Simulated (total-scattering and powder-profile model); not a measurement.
# What X-rays and neutrons weigh differently in HgF₂

HgF₂ in the tetragonal space group P4₂/mnm, a = 5.168 Å and c = 3.759 Å (computed by DFT). Both functions were computed from this structure, cut at Q = 20 Å⁻¹.

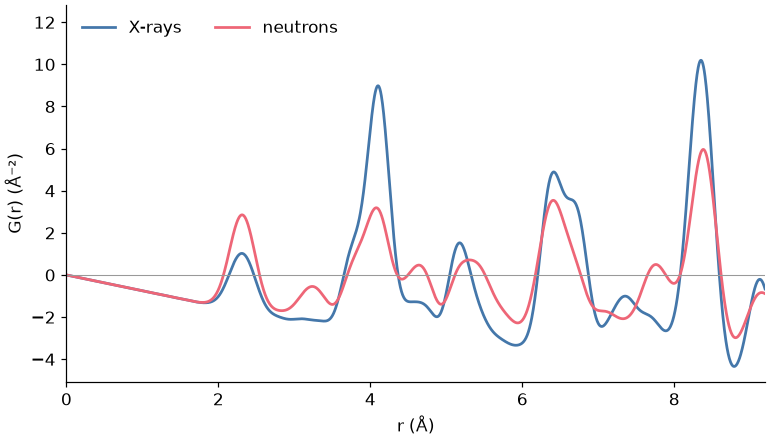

Every pair of atoms contributes at the same distance to both curves, but not with the same weight, since it counts by the product of what both atoms scatter. Hg–Hg pairs, nearest at 3.76 Å, have a weight of 6.00 with X-rays and 2.52 with neutrons (1 would be a pair of average scatterers). X-rays weigh atoms by their electrons (Hg 80 and F 9), neutrons by nuclear scattering lengths (Hg 12.7 fm and F 5.7 fm). Whether HgF₂ takes this structure at room conditions isn't tested here.
